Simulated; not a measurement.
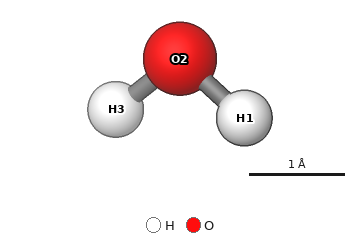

*The input geometry (ball-and-stick view, seen at a tilt; atoms are numbered from 1 in the order of the input).*

Bond lengths as drawn: H–O 0.96 Å.

# H₂O: single-point calculation

- system: H₂O
- method: RKS PBE-D4/def2-TZVPP

The geometry comes from this level: PBE0-D4/def2-TZVP.

## The input
```yaml
crystal:
  periodic: [false, false, false]
  atoms:
    - {symbol: H, position_ang: [1.427482, 0.000979, 0.532701]}
    - {symbol: O, position_ang: [1.613497, -0.920348, 0.725903]}
    - {symbol: H, position_ang: [2.330235, -1.159426, 0.134386]}
basis:
  gaussian: {orbitals: def2-TZVPP}
hamiltonian: {xc: pbe, dispersion: d4}
```

Hardware: 4 threads of Arm Neoverse V2, 23 GiB of memory available, shared host.

Launch command:
```bash
dft run in.yaml --threads 4 --pin off --events-out ev --progress --plain --max-ram 9574MiB
```

## Log
```
Functional definition: PBE
  name "PBE"
  cite "Perdew, Burke & Ernzerhof, Phys. Rev. Lett. 77, 3865 (1996) doi:10.1103/PhysRevLett.77.3865"
  parent pbe
  parameter kappa = 0.804
  parameter beta = 0.06672455060314922
  exchange = pbe_x(kappa = kappa, mu = beta*pi^2/3)
  correlation = pbe_c(beta = beta)
269 factors; their error is unknown
mean field evaluation 1: about -2072.9304 eV, gradient 5.9e1 eV
mean field evaluation 2: about -2055.2603 eV, gradient 1.1e2 eV
mean field evaluation 4: about -2078.4074 eV, gradient 7.8e-1 eV
mean field evaluation 8: about -2078.4075 eV, gradient 1.8e-1 eV
mean field -2078.40754908 eV, -76.3800686334 hartree, gradient 4.4e-5 eV, S^2 0.000000; 0 other end points of the search recorded, 0 dependent functions left out
reference -2078.40756955 eV, -76.3800693858 hartree; 5, 5 occupied and 54, 54 virtual orbitals, 269 factors
Total energy: -2078.41288648 eV, -76.3802647794 hartree
```

## Summary

- outcome: converged
- total energy: −2078.4129 eV
- mean-field energy: −2078.4076 eV
- dispersion energy: −0.0053 eV
- SCF solution under orbital rotations: stable
- peak memory: 0.44 GiB

The PBE-D4/def2-TZVPP run behind this (3 atoms in its input) needed 0.15 s (wall time) on 4 threads of Arm Neoverse V2. The machine was shared with other jobs. The program was a development build.
